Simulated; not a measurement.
## FeNi3: exchange against strain, a fit and a prediction

How does one exchange coupling of FeNi3 follow strain? One row of the series is withheld as a test of the fit.

Program: an electronic-structure code. Level of theory: LDA; plane-wave spin-polarised DFT, collinear, default PAW files, exchange couplings from one run's states. Results are calculated unless marked as measured.

In doubt: couplings from runs with rigid moments are approximate, which bears on exchange couplings and what follows from them.

## 1. The starting structure

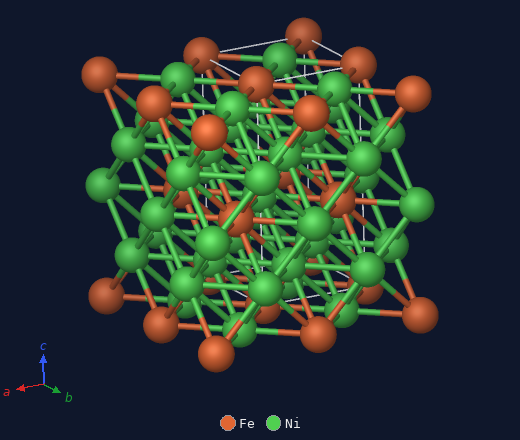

The starting structure, seen from a free direction (iron orange, nickel green). 2×2×1 cells are drawn. This picture shows the conventional cell, with its axes. Some periodic images of atoms are drawn too.

## 2. The reference run

input.yaml

```yaml
crystal:
  lattice:
    - [-1.766979, 1.766979, 3.539592]
    - [1.766979, -1.766979, 3.539592]
    - [1.766979, 1.766979, -3.539592]
  atoms:
    - { symbol: Fe, position: [0.0, 0.0, 0.0], spin: 2.7 }
    - { symbol: Ni, position: [0.5, 0.5, 0.0], spin: 0.6 }
    - { symbol: Ni, position: [0.75, 0.25, 0.5], spin: 0.6 }
    - { symbol: Ni, position: [0.25, 0.75, 0.5], spin: 0.6 }
magnetization:
  spin_polarized: true
kpoints:
  mp_grid: { grid: [16, 16, 16] }
  band_path:
    path:
      - [0.0, 0.0, 0.0]
      - [0.0, 0.0, 0.5]
      - [0.25, 0.25, 0.25]
      - [0.0, 0.5, 0.0]
      - [0.0, 0.0, 0.0]
      - [0.5, 0.5, -0.5]
      - [0.3123011947, 0.6876988053, -0.3123011947]
    npoints: 11
hamiltonian:
  xc: lda
scf:
  occupations: { method: fermi_dirac, width: 0.1 }
  lower_state_search: "off"
output:
  write_bands: true
  eigenstates:
    nscf_kmesh: { grid: [16, 16, 16] }
    top_band: c70
    exchange_couplings: { magnetic: [{ species: Fe }, { species: Ni }] }
checkpoint:
  read: ground.run
```

On the command line:

```
dft run input.yaml --threads 4 --pin off --max-ram 8192MiB --backend cpu --events-out ev --progress --plain --runs-dir out
```

Numbers of over 12 decimals in the logs are rounded to 6 here.

The log of the run:

```text
[...]
k-point 0 ↑: bands = [... 31 lower, 16.5879, 17.2365, 17.3929, 17.4279, 17.4520, 17.4520, 20.1101, 25.4619, ... 6 higher]
  k-point 1 ↑: bands = [... 31 lower, 16.5873, 17.1911, 17.2132, 17.3412, 17.3686, 17.4348, 20.4507, 24.7444, ... 6 higher]
  k-point 2 ↑: bands = [... 31 lower, 16.5787, 16.7122, 17.0643, 17.2298, 17.2432, 17.3835, 21.2575, 23.5328, ... 6 higher]
  k-point 348 ↓: bands = [... 31 lower, 17.8255, 18.1711, 18.8216, 18.9777, 18.9902, 18.9902, 19.2726, 20.2923, ... 6 higher]
[key lines of the parts left out:]
SCF converged after 2 iterations
Magnetization: 4.4761 μB (37.2380 up, 32.7620 down)
Free energy (F): -21740.188052 eV
Fermi energy:    17.832769 eV
```

Run time: 7 min. Hardware: 4 threads of Arm Neoverse V2, shared host; peak memory 2 GiB; 28 min of CPU time.

No rotation is typed; constrained moments failed or did not fit here, and the run fell back to rigid ones.

The state is ferromagnetic, the couplings are taken by the formula for rigid moments, and E = −Σ J_ij e_i·e_j over ordered pairs of unit vectors. The series follows the Fe–Fe pairs at 3.53 Å that are the strongest in this run. The other runs scale the cell and the atoms with it by 1 + ε, without relaxing, and converge the same order anew.

## 3. The series

| strain ε (%) | J (meV) | mean-field temperature (K) | largest moment (μB) | cheapest rotation on the mesh | gap |
| --- | --- | --- | --- | --- | --- |
| -4 | 10.19 | 698 | 2.51 | not negative | none |
| -2 | ? | ? | ? | ? | ? |
| 0 | 8.952 | 759 | 2.73 | not negative | none |
| +2 | 8.23 | 759 | 2.82 | not negative | none |

The cheapest rotation is the lowest energy of a small turn of the moments; a negative one marks a state that is not the lowest by its couplings. Wanted: J at strain ε = -2 %.

## 4. The fit

J is a net of several terms, and no law is assured; as a first guess try a power of the distance, |J| ∝ d^(−n), a straight line of ln|J| against ln(1 + ε): ln|J| = a + b ln(1 + ε), with n = −b.

| x = ln(1 + ε) | y = ln\|J\| | x − x̄ | y − ȳ | fit |
| --- | --- | --- | --- | --- |
| -0.04082 | 2.321 | -0.0338 | 0.114 | 2.324 |
| 0 | 2.192 | 0.00701 | -0.0151 | 2.183 |
| 0.01980 | 2.108 | 0.0268 | -0.0992 | 2.114 |

With x̄ = -0.007006 and ȳ = 2.207, least squares gives b = Σ(x − x̄)(y − ȳ)/Σ(x − x̄)² = -3.471 and a = ȳ − b x̄ = 2.183. At x = -0.02020 the line gives y = 2.253, so J = 9.51 meV.

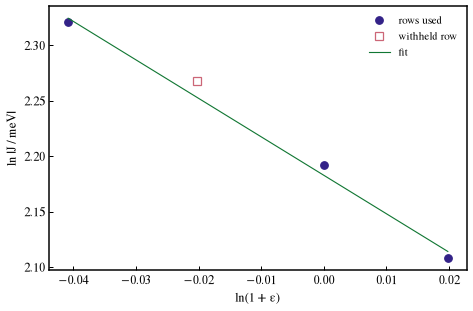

The straight-line fit, with the withheld run beside it.

## 5. What came out

| Property | Result |
| --- | --- |
| J predicted by the fit | 9.51 meV |
| J of the withheld run | 9.66 meV |
| mean-field temperature of the withheld run | 743 K |
| largest moment of the withheld run | 2.63 μB |
| its cheapest rotation and gap | not negative, none |

In words: The fit predicts 9.51 meV, and the withheld run gave 9.66 meV: a miss of 1.5 %. The line holds the rows used within 1 % of J. The mean exponent is n = 3.5; between neighbouring rows it runs from 3.2 to 4.2. At +2 another pair is stronger than the one followed.

Caveats: Computed site moments are counted inside spheres whose size follows the cell. Couplings at rigid moments can miss size and sign. Atoms were strained with the cell and not relaxed. Temperatures are mean-field values for classical spins, which lie above the model's own transition. The cell is a computed entry of a database, at its computed volume; whether it is the phase that this substance takes at low temperature was not checked, so the results belong to this structure alone. The program's own search for lower states was off in the run that this rests on.

[Logs and program files are shortened in this print: banners, set-up blocks, solver, clock and traceback lines can be left out without a mark of their own.]

[Logs are printed without paths, hosts, clocks, repeated set-up lines and the standing remarks that a program may print on its own settings, such as how far it seeks lower states.]

[Hosts, paths, dates, database ids (printed as entryN), source tags and the programs' standing remarks are cut or masked in the printed files.]

[Where a cell is said to come from a database of computed structures, the database is the Materials Project.]
